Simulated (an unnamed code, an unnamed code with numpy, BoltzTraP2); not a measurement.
# CdS (Greenockite): deformation potentials from strained cells

Wanted: volume and shear deformation potentials of CdS (Greenockite), with elastic constants from the same runs.

Main program and level: unnamed code; DFT LDA, scalar-relativistic, plane waves, PAW; PAW set soft_1.

The database entry behind the starting cell differs from later determinations by our own check (about 0.35 % long), so it need not match the best structure at ambient conditions.

## (1) Starting point

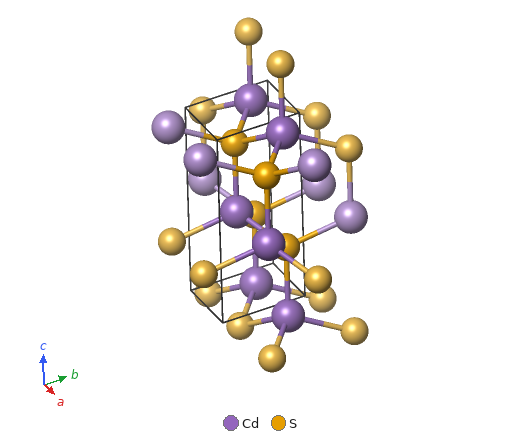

The starting structure, seen slightly off an axis (cadmium purple, sulfur orange). 2×1×1 cells are drawn. Some periodic images of atoms are drawn too.

Structure file:

```cif
data_structure
_symmetry_space_group_name_H-M 'P6_3mc'
_symmetry_Int_Tables_number 186
_cell_length_a 4.1500
_cell_length_b 4.1500
_cell_length_c 6.7370
_cell_angle_alpha 90.000
_cell_angle_beta 90.000
_cell_angle_gamma 120.000
_cell_volume 100.48
loop_
_atom_site_label
_atom_site_type_symbol
_atom_site_symmetry_multiplicity
_atom_site_Wyckoff_symbol
_atom_site_fract_x
_atom_site_fract_y
_atom_site_fract_z
_atom_site_occupancy
Cd1 Cd 2 b 0.33333 0.66667 0.00000 1
S1 S 2 b 0.33333 0.66667 0.37500 1
```

## (2) Run at the given cell

The cell keeps its given size, so that the results do not carry the functional's error in volume. The ions relax in it.

Input file input.yaml:

```yaml
crystal:
  lattice:
    - [4.15, 0.0, 0.0]
    - [-2.075, 3.594005, 0.0]
    - [0.0, 0.0, 6.737]
  atoms:
    - { symbol: Cd, position: [0.333333, 0.666667, 0.0] }
    - { symbol: Cd, position: [0.666667, 0.333333, 0.5] }
    - { symbol: S, position: [0.333333, 0.666667, 0.375] }
    - { symbol: S, position: [0.666667, 0.333333, 0.875] }
kpoints:
  mp_grid: { grid: [9, 9, 4] }
hamiltonian:
  xc: lda
  pseudopotentials: { kind: paw, paw: { folder: soft_1 }, xc_functional: pbe }
scf:
  occupations: { method: gaussian, width: 0.02 }
output:
  forces: true
  stress: true
  eigenvalues: true
  populations: true
relax:
  adjacent_minimum: "off"
  f_tol: 0.001
  max_steps: 60
```

Launch:

```
dft run input.yaml --threads 4 --pin off --max-ram 9216MiB --backend cpu --events-out ev --progress --plain --runs-dir out
```

Numbers of over 12 decimals in the logs are rounded to 6 here.

The log of the run:

```text
[...]
atoms:
    - { symbol: Cd, position: [0.333333, 0.666667, -0.00100997] }
    - { symbol: Cd, position: [0.666667, 0.333333, 0.498990] }
    - { symbol: S, position: [0.333333, 0.666667, 0.376010] }
    - { symbol: S, position: [0.666667, 0.333333, 0.876010] }
--- Löwdin populations: 4 sites ---
  site symbol       q [e]
     0     Cd     18.7614
     1     Cd     18.7614
     2      S      7.0307
     3      S      7.0307
  spilling = 0.007996 (of n_electrons = 52.000000)
[key lines of the parts left out:]
SCF converged after 3 iterations
Free energy (F): -17977.356345 eV
Fermi energy:    6.902863 eV
P = ⅓ Tr σ = -3.1119 GPa (-31.119 kbar)
```

The job ended after 29 s (4 threads of Arm Neoverse N1, shared host; peak memory 0.41 GiB; 62 s of CPU time).

Step by step:

```tsv
step	energy less that of the first step (eV)	largest force component (eV/Å)
1	0.0000	0.0617
2	-0.0007	0.0272
3	-0.0008	0.0006
4	-0.0008	0.0006
```

The run keeps the 12 symmetry operations that it works with, so distortions that break them were not tested.

Final coordinates:

```xyz
4
Lattice="4.1500 0.0000 0.0000 -2.0750 3.5940 0.0000 0.0000 0.0000 6.7370" Properties=species:S:1:pos:R:3 pbc="T T T"
Cd    0.0000    2.3960   -0.0068
Cd    2.0750    1.1980    3.3617
S     0.0000    2.3960    2.5332
S     2.0750    1.1980    5.9017
```

This step gave:

```yaml
free_energy: -17977.3563 eV
pressure: -3.112 GPa
energy_per_atom: -4494.3391 eV
volume_per_atom: 25.12 Å³/atom
vbm_k: 0, 0, 0
cbm_k: 0, 0, 0
gap_on_the_ground_state_mesh: 0.9159 eV
direct_gap_on_the_ground_state_mesh: 0.9159 eV
```

The relaxation ends 0.2 meV an atom lower, with a largest force component of 6.2e-4 eV/Å.

## (3) Effective masses

The curvature is taken from levels at small steps around each extremum, in 13 directions and at two step lengths.

Input file input.yaml:

```yaml
crystal:
  lattice:
    - [4.1499997542, 0.0, 0.0]
    - [-2.0749998771, 3.5940052129, 0.0]
    - [0.0, 0.0, 6.737]
  atoms:
    - { symbol: Cd, position: [0.3333333333, 0.6666666667, -0.0010099731] }
    - { symbol: Cd, position: [0.6666666667, 0.3333333333, 0.4989900269] }
    - { symbol: S, position: [0.3333333333, 0.6666666667, 0.3760099731] }
    - { symbol: S, position: [0.6666666667, 0.3333333333, 0.8760099731] }
kpoints:
  mp_grid: { grid: [9, 9, 4] }
hamiltonian:
  xc: lda
  pseudopotentials: { kind: paw, paw: { folder: soft_1 }, xc_functional: pbe }
scf:
  occupations: { method: gaussian, width: 0.01 }
  n_extra_bands: 10
output:
  eigenvalues: true
  eigenstates:
    kpoints:
      - [0.0, 0.0, 0.0]
      - [0.005283944, -0.002641972, 0.0]
      - [0.0, 0.00457603, 0.0]
      - [0.0, 0.0, 0.008577815]
      - [0.003736312, 0.001367585, 0.0]
      - [0.003736312, -0.005103898, 0.0]
      - [0.003736312, -0.001868156, 0.006065431]
      - [0.003736312, -0.001868156, -0.006065431]
      [... 98 more points cut here ...]
checkpoint:
  read: start.run
  write: ck
  compress: false
  write_wavefunctions: false
  write_every: 100000
```

The log of the run:

```text
[...]
Crystal: 4 atoms, lattice volume = 100.483 Å³
Basis set: ecut = 420 eV, 1973 PW (Γ)
Bands: 36, of which v1, the nominal top of the filled ones, is band 26 counted from 1 (25 counted from 0)
Symmetry: 12 space group operations
[...]
k-points: 36 of 324 (time reversal used)
[...]
--- Band table (eV; the first three rows and the last of 36) ---
  k-point 0: bands = [... 22 lower, 5.6828, 6.4051, 6.4448, 6.4448, 7.3607, 8.9669, 12.7126, 12.7126, ... 6 higher]
  k-point 1: bands = [... 22 lower, 5.7878, 5.7878, 6.3259, 6.3259, 8.3035, 9.0440, 12.5328, 12.7855, ... 6 higher]
  k-point 2: bands = [... 22 lower, 6.0500, 6.0500, 6.0500, 6.0500, 9.0419, 9.0419, 12.3867, 12.3867, ... 6 higher]
  k-point 35: bands = [... 22 lower, 3.9879, 3.9879, 5.3320, 5.3320, 10.6238, 10.6238, 12.3313, 12.3313, ... 6 higher]
[key lines of the parts left out:]
SCF converged after 3 iterations
Free energy (F): -17977.356345 eV
Fermi energy:    6.902747 eV
```

Elapsed: 23 s, on 4 threads; peak memory 0.46 GiB.

This step gave:

| Item | Value |
| --- | --- |
| gap | 0.9159 eV |
| least direct gap at the extrema | 0.9159 eV |

Principal masses from central differences at 0.008 and 0.03 1/Å; none where several bands meet, where no mass tensor could be fitted or where the gap at the point is too small for a parabola. Band extrema:

```tsv
band	point	k1	k2	k3	valleys in the zone	degeneracy	E - E_VBM (eV)	direct gap there (eV)	m1 (m_e)	m2 (m_e)	m3 (m_e)	DOS mass of one valley (m_e)	conductivity mass (m_e)	non-parabolicity (1/eV)
conduction	Γ	0	0	0	1	1	0.9159	0.9159	0.0986	0.104	0.104	0.102	0.102	1.1
valence	Γ	0	0	0	1	2	0	0.9159	-	-	-	-	-	-
```

The refined gap is 0.916 eV, within a few meV of the value on the ground-state mesh.

## (4) Strained cell: uniform, +0.5 %

Uniform scaling of the cell gives the volume potentials and the stiffness against it.

The cell differs from the one that the last finished run ended in (a 4.150 → 4.171 Å, b 4.150 → 4.171 Å, c 6.737 → 6.771 Å).

Input file input.yaml:

```yaml
crystal:
  lattice:
    - [4.170749753, 0.0, 0.0]
    - [-2.0853748765, 3.6119752389, 0.0]
    - [0.0, 0.0, 6.770685]
  atoms:
    - { symbol: Cd, position: [0.3333333333, 0.6666666667, -0.0010099731] }
    - { symbol: Cd, position: [0.6666666667, 0.3333333333, 0.4989900269] }
    - { symbol: S, position: [0.3333333333, 0.6666666667, 0.3760099731] }
    - { symbol: S, position: [0.6666666667, 0.3333333333, 0.8760099731] }
kpoints:
  mp_grid: { grid: [6, 6, 4] }
hamiltonian:
  xc: lda
  pseudopotentials: { kind: paw, paw: { folder: soft_1 }, xc_functional: pbe }
scf:
  occupations: { method: gaussian, width: 0.01 }
  n_extra_bands: 8
output:
  forces: true
  stress: true
  eigenvalues: true
  eigenstates: { kpoints: [[0.0, 0.0, 0.0], [0.0, 0.0, 0.0]] }
  write_potential: true
  volumetric_format: npy
relax:
  adjacent_minimum: "off"
  f_tol: 0.002
  max_steps: 30
```

The log of the run:

```text
[...]
Crystal: 4 atoms, lattice volume = 101.998 Å³
Basis set: ecut = 420 eV, 1985 PW (Γ)
Bands: 34, of which v1, the nominal top of the filled ones, is band 26 counted from 1 (25 counted from 0)
Symmetry: 12 space group operations
[...]
k-points: 21 of 144 (time reversal used)
[...]
--- Relaxed structure (2 steps of the walk, 2 accepted, 0 SCFs on fresh bases) ---
  F+E_penalty+E_count = -17977.32041027 eV   max|allowed force component| = 1.301e-4 eV/Å
  atoms:
    - { symbol: Cd, position: [0.333333, 0.666667, -0.0010099731] }
    - { symbol: Cd, position: [0.666667, 0.333333, 0.4989900269] }
    - { symbol: S, position: [0.333333, 0.666667, 0.376010] }
    - { symbol: S, position: [0.666667, 0.333333, 0.8760099731] }
[key lines of the parts left out:]
SCF converged after 2 iterations
Free energy (F): -17977.320410 eV
Fermi energy:    6.679453 eV
P = ⅓ Tr σ = -3.8732 GPa (-38.732 kbar)
```

The job ended after 9.1 s (4 threads; peak memory 0.37 GiB; 22 s of CPU time).

Hardly anything moved in the relaxation; the energy changed by under 0.2 meV an atom.

From the run's Fermi level; bands 1 to 26 are filled. Levels at the listed points:

```tsv
k1	k2	k3	band 24 (eV)	band 25 (eV)	band 26 (eV)	band 27 (eV)	band 28 (eV)	band 29 (eV)
0	0	0	-0.4778	-0.4402	-0.4402	0.4401	2.061	5.827
0	0	0	-0.4778	-0.4402	-0.4402	0.4401	2.061	5.827
```

The pressure is -3.87 GPa.

## (5) Strained cell: uniform, -0.5 %

The opposite sign, so that central differences cancel the even orders.

The cell differs from the one that the last finished run ended in (a 4.171 → 4.129 Å, b 4.171 → 4.129 Å, c 6.771 → 6.703 Å).

input.yaml: that of step 4 with these lines changed.

```diff
@@ -2,5 +2,5 @@
   lattice:
-    - [4.170749753, 0.0, 0.0]
-    - [-2.0853748765, 3.6119752389, 0.0]
-    - [0.0, 0.0, 6.770685]
+    - [4.1292497554, 0.0, 0.0]
+    - [-2.0646248777, 3.5760351868, 0.0]
+    - [0.0, 0.0, 6.703315]
   atoms:
```

The log of the run:

```text
[...]
Crystal: 4 atoms, lattice volume = 98.983 Å³
Basis set: ecut = 420 eV, 1943 PW (Γ)
Bands: 34, of which v1, the nominal top of the filled ones, is band 26 counted from 1 (25 counted from 0)
Symmetry: 12 space group operations
[...]
k-points: 21 of 144 (time reversal used)
[...]
--- Relaxed structure (2 steps of the walk, 2 accepted, 0 SCFs on fresh bases) ---
  F+E_penalty+E_count = -17977.37874445 eV   max|allowed force component| = 9.476e-4 eV/Å
  atoms:
    - { symbol: Cd, position: [0.333333, 0.666667, -0.0010099731] }
    - { symbol: Cd, position: [0.666667, 0.333333, 0.498990] }
    - { symbol: S, position: [0.333333, 0.666667, 0.376010] }
    - { symbol: S, position: [0.666667, 0.333333, 0.8760099731] }
[key lines of the parts left out:]
SCF converged after 2 iterations
Free energy (F): -17977.378744 eV
Fermi energy:    7.133175 eV
P = ⅓ Tr σ = -2.2809 GPa (-22.809 kbar)
```

The job ended after 8.2 s (4 threads; peak memory 0.36 GiB).

Hardly anything moved in the relaxation; the energy changed by under 0.2 meV an atom.

From the run's Fermi level; bands 1 to 26 are filled. Levels at the listed points:

```tsv
k1	k2	k3	band 24 (eV)	band 25 (eV)	band 26 (eV)	band 27 (eV)	band 28 (eV)	band 29 (eV)
0	0	0	-0.5175	-0.4747	-0.4747	0.4746	2.065	5.79
0	0	0	-0.5175	-0.4747	-0.4747	0.4746	2.065	5.79
```

The pressure is -2.28 GPa.

## (6) Strained cell: along x, +0.5 %

A stretch along x gives the potentials and stresses for that axis.

The cell differs from the one that the last finished run ended in (a 4.129 → 4.171 Å, b 4.129 → 4.155 Å, c 6.703 → 6.737 Å).

input.yaml: that of step 5 with these lines changed.

```diff
@@ -2,5 +2,5 @@
   lattice:
-    - [4.1292497554, 0.0, 0.0]
-    - [-2.0646248777, 3.5760351868, 0.0]
-    - [0.0, 0.0, 6.703315]
+    - [4.170749753, 0.0, 0.0]
+    - [-2.0853748765, 3.5940052129, 0.0]
+    - [0.0, 0.0, 6.737]
   atoms:
```

The log of the run:

```text
[...]
Crystal: 4 atoms, lattice volume = 100.986 Å³
Basis set: ecut = 420 eV, 1981 PW (Γ)
Bands: 34, of which v1, the nominal top of the filled ones, is band 26 counted from 1 (25 counted from 0)
Symmetry: 4 space group operations
[...]
k-points: 39 of 144 (time reversal used)
[...]
--- Relaxed structure (3 steps of the walk, 3 accepted, 0 SCFs on fresh bases) ---
  F+E_penalty+E_count = -17977.34291645 eV   max|allowed force component| = 5.799e-4 eV/Å
  atoms:
    - { symbol: Cd, position: [0.333273, 0.666545, -0.0012615] }
    - { symbol: Cd, position: [0.666727, 0.333455, 0.498738] }
    - { symbol: S, position: [0.332684, 0.665369, 0.376262] }
    - { symbol: S, position: [0.667316, 0.334631, 0.876262] }
[key lines of the parts left out:]
SCF converged after 4 iterations
Free energy (F): -17977.342916 eV
Fermi energy:    6.831701 eV
P = ⅓ Tr σ = -3.3700 GPa (-33.700 kbar)
```

Run time: 25 s. Hardware: 4 threads; peak memory 0.41 GiB.

Hardly anything moved in the relaxation; the energy changed by under 0.2 meV an atom.

From the run's Fermi level; bands 1 to 26 are filled. Levels at the listed points:

```tsv
k1	k2	k3	band 24 (eV)	band 25 (eV)	band 26 (eV)	band 27 (eV)	band 28 (eV)	band 29 (eV)
0	0	0	-0.4894	-0.4659	-0.4495	0.4495	2.042	5.781
0	0	0	-0.4894	-0.4659	-0.4495	0.4495	2.042	5.781
```

## (7) Strained cell: along x, -0.5 %

The opposite sign, so that central differences cancel the even orders.

The cell differs from the one that the last finished run ended in (a 4.171 → 4.129 Å, b 4.155 → 4.145 Å, γ 120.1 → 119.9°).

input.yaml: that of step 6 with these lines changed.

```diff
@@ -2,4 +2,4 @@
   lattice:
-    - [4.170749753, 0.0, 0.0]
-    - [-2.0853748765, 3.5940052129, 0.0]
+    - [4.1292497554, 0.0, 0.0]
+    - [-2.0646248777, 3.5940052129, 0.0]
     - [0.0, 0.0, 6.737]
```

The log of the run:

```text
[...]
Crystal: 4 atoms, lattice volume = 99.981 Å³
Basis set: ecut = 420 eV, 1953 PW (Γ)
Bands: 34, of which v1, the nominal top of the filled ones, is band 26 counted from 1 (25 counted from 0)
Symmetry: 4 space group operations
[...]
k-points: 39 of 144 (time reversal used)
[...]
--- Relaxed structure (3 steps of the walk, 3 accepted, 0 SCFs on fresh bases) ---
  F+E_penalty+E_count = -17977.36272647 eV   max|allowed force component| = 9.066e-4 eV/Å
  atoms:
    - { symbol: Cd, position: [0.333427, 0.666854, -0.000727344] }
    - { symbol: Cd, position: [0.666573, 0.333146, 0.499273] }
    - { symbol: S, position: [0.333976, 0.667952, 0.375727] }
    - { symbol: S, position: [0.666024, 0.332048, 0.875727] }
[key lines of the parts left out:]
SCF converged after 4 iterations
Free energy (F): -17977.362726 eV
Fermi energy:    6.984866 eV
P = ⅓ Tr σ = -2.8405 GPa (-28.405 kbar)
```

Elapsed: 20 s, on 4 threads; peak memory 0.41 GiB.

No atom moved by 0.005 Å in the relaxation.

From the run's Fermi level; bands 1 to 26 are filled. Levels at the listed points:

```tsv
k1	k2	k3	band 24 (eV)	band 25 (eV)	band 26 (eV)	band 27 (eV)	band 28 (eV)	band 29 (eV)
0	0	0	-0.5141	-0.4738	-0.4567	0.4567	2.077	5.788
0	0	0	-0.5141	-0.4738	-0.4567	0.4567	2.077	5.788
```

## (8) Strained cell: along z, +0.5 %

A stretch along z gives the potentials and stresses for that axis.

The cell differs from the one that the last finished run ended in (a 4.129 → 4.150 Å, c 6.737 → 6.771 Å; other edges change by under 0.2 %).

input.yaml: that of step 7 with these lines changed.

```diff
@@ -2,5 +2,5 @@
   lattice:
-    - [4.1292497554, 0.0, 0.0]
-    - [-2.0646248777, 3.5940052129, 0.0]
-    - [0.0, 0.0, 6.737]
+    - [4.1499997542, 0.0, 0.0]
+    - [-2.0749998771, 3.5940052129, 0.0]
+    - [0.0, 0.0, 6.770685]
   atoms:
```

The log of the run:

```text
[...]
Crystal: 4 atoms, lattice volume = 100.986 Å³
Basis set: ecut = 420 eV, 1973 PW (Γ)
Bands: 34, of which v1, the nominal top of the filled ones, is band 26 counted from 1 (25 counted from 0)
Symmetry: 12 space group operations
[...]
k-points: 21 of 144 (time reversal used)
[...]
--- Relaxed structure (3 steps of the walk, 3 accepted, 0 SCFs on fresh bases) ---
  F+E_penalty+E_count = -17977.34333260 eV   max|allowed force component| = 1.627e-4 eV/Å
  atoms:
    - { symbol: Cd, position: [0.333333, 0.666667, -0.000489314] }
    - { symbol: Cd, position: [0.666667, 0.333333, 0.499511] }
    - { symbol: S, position: [0.333333, 0.666667, 0.375489] }
    - { symbol: S, position: [0.666667, 0.333333, 0.875489] }
[key lines of the parts left out:]
SCF converged after 4 iterations
Free energy (F): -17977.343333 eV
Fermi energy:    6.830313 eV
P = ⅓ Tr σ = -3.3709 GPa (-33.709 kbar)
```

The job ended after 14 s (4 threads; peak memory 0.38 GiB).

From the run's Fermi level; bands 1 to 26 are filled. Levels at the listed points:

```tsv
k1	k2	k3	band 24 (eV)	band 25 (eV)	band 26 (eV)	band 27 (eV)	band 28 (eV)	band 29 (eV)
0	0	0	-0.5025	-0.4474	-0.4474	0.4473	2.096	5.835
0	0	0	-0.5025	-0.4474	-0.4474	0.4473	2.096	5.835
```

## (9) Strained cell: along z, -0.5 %

The same strain reversed: the difference of the two runs gives the linear term.

The cell differs from the one that the last finished run ended in (c 6.771 → 6.703 Å).

input.yaml: that of step 8 with these lines changed.

```diff
@@ -4,3 +4,3 @@
     - [-2.0749998771, 3.5940052129, 0.0]
-    - [0.0, 0.0, 6.770685]
+    - [0.0, 0.0, 6.703315]
   atoms:
```

The log of the run:

```text
[...]
Crystal: 4 atoms, lattice volume = 99.981 Å³
Basis set: ecut = 420 eV, 1949 PW (Γ)
Bands: 34, of which v1, the nominal top of the filled ones, is band 26 counted from 1 (25 counted from 0)
Symmetry: 12 space group operations
[...]
k-points: 21 of 144 (time reversal used)
[...]
--- Relaxed structure (3 steps of the walk, 3 accepted, 0 SCFs on fresh bases) ---
  F+E_penalty+E_count = -17977.36217504 eV   max|allowed force component| = 1.693e-4 eV/Å
  atoms:
    - { symbol: Cd, position: [0.333333, 0.666667, -0.00153317] }
    - { symbol: Cd, position: [0.666667, 0.333333, 0.498467] }
    - { symbol: S, position: [0.333333, 0.666667, 0.376533] }
    - { symbol: S, position: [0.666667, 0.333333, 0.876533] }
[key lines of the parts left out:]
SCF converged after 4 iterations
Free energy (F): -17977.362175 eV
Fermi energy:    6.978015 eV
P = ⅓ Tr σ = -2.8390 GPa (-28.390 kbar)
```

Wall time 17 s (4 threads); peak memory 0.37 GiB; 34 s of CPU time.

From the run's Fermi level; bands 1 to 26 are filled. Levels at the listed points:

```tsv
k1	k2	k3	band 24 (eV)	band 25 (eV)	band 26 (eV)	band 27 (eV)	band 28 (eV)	band 29 (eV)
0	0	0	-0.4932	-0.4672	-0.4672	0.4672	2.031	5.783
0	0	0	-0.4932	-0.4672	-0.4672	0.4672	2.031	5.783
```

## (10) Deformation potentials

Levels of different cells share no zero. Differences between bands need none; single edges are taken against the potential at the nuclei and a deep semicore band.

This step: DFT LDA, scalar-relativistic, plane waves, PAW; PAW set soft_1 (unnamed code with numpy post-processing).

Numbers from this step:

* modulus for uniform scaling (Voigt): 53.1 GPa
* conduction volume potential: -4.2 eV, from the deepest semicore band
* valence volume potential: -1.898 eV, from the deepest semicore band
* longitudinal constants: 81.5, 81.5, 90.2 GPa, along x, y and z of the run's Cartesian frame, ions relaxed
* bulk modulus: 53.1 GPa
* volume deformation potential of the gap: -2.302 eV, dE_gap/dlnV
* pressure coefficient of the gap: 43.4 meV/GPa

Central differences at +-0.005; hydro per unit volume strain; mean over a degenerate set; potential at the nuclei: smooth potential under a Gaussian of 0.2 Å, mean over atoms; neither reference gives absolute potentials; axial rows are left out, since a level close to the edge can cross it under strain. Deformation, by row:

```tsv
strain	band	point	kx (Å⁻¹)	ky (Å⁻¹)	kz (Å⁻¹)	dE/d(strain), from the electrostatic potential at the nuclei (eV)	the same from the deepest semicore band (eV)	lowest branch less the mean (eV)	highest branch less the mean (eV)
hydro	conduction	Γ	0	0	0	-4.405	-4.2	-	-
hydro	valence	Γ	0	0	0	-2.103	-1.898	0	0
```

One per cent more volume, by uniform scaling, moves the gap of 0.92 eV by -23 meV.

## (11) What came out

* modulus for uniform scaling (Voigt): 53.1 GPa
* conduction volume potential: -4.2 eV, from the deepest semicore band
* valence volume potential: -1.898 eV, from the deepest semicore band
* longitudinal constants: 81.5, 81.5, 90.2 GPa, along x, y and z of the run's Cartesian frame, ions relaxed
* bulk modulus: 53.1 GPa
* volume deformation potential of the gap: -2.302 eV, dE_gap/dlnV
* pressure coefficient of the gap: 43.4 meV/GPa

**Reading.** The gap changes by -2.30 eV per unit of uniform volume strain, and by 43 meV per GPa of hydrostatic pressure. Uniform shrinking of the cell opens the gap. Differences between bands need no reference. Shifts of a single edge depend on the reference, and neither one used here is absolute. Spin–orbit coupling is left out, which can shift and split bands of the heavier elements. The cell is held at the given size, where this functional leaves a pressure of -3.1 GPa; gaps, masses and elastic constants belong to that cell. The PAW files were made for PBE, whichever functional acts on the valence electrons.

[Launcher and loader lines and one remark on files are left out of these logs.]

[Logs are printed without paths, hosts, clocks, repeated set-up lines and the standing remarks that a program may print on its own settings, such as how far it seeks lower states.]

[Hosts, paths, dates, database ids (printed as entryN), source tags and the programs' standing remarks are cut or masked in the printed files.]
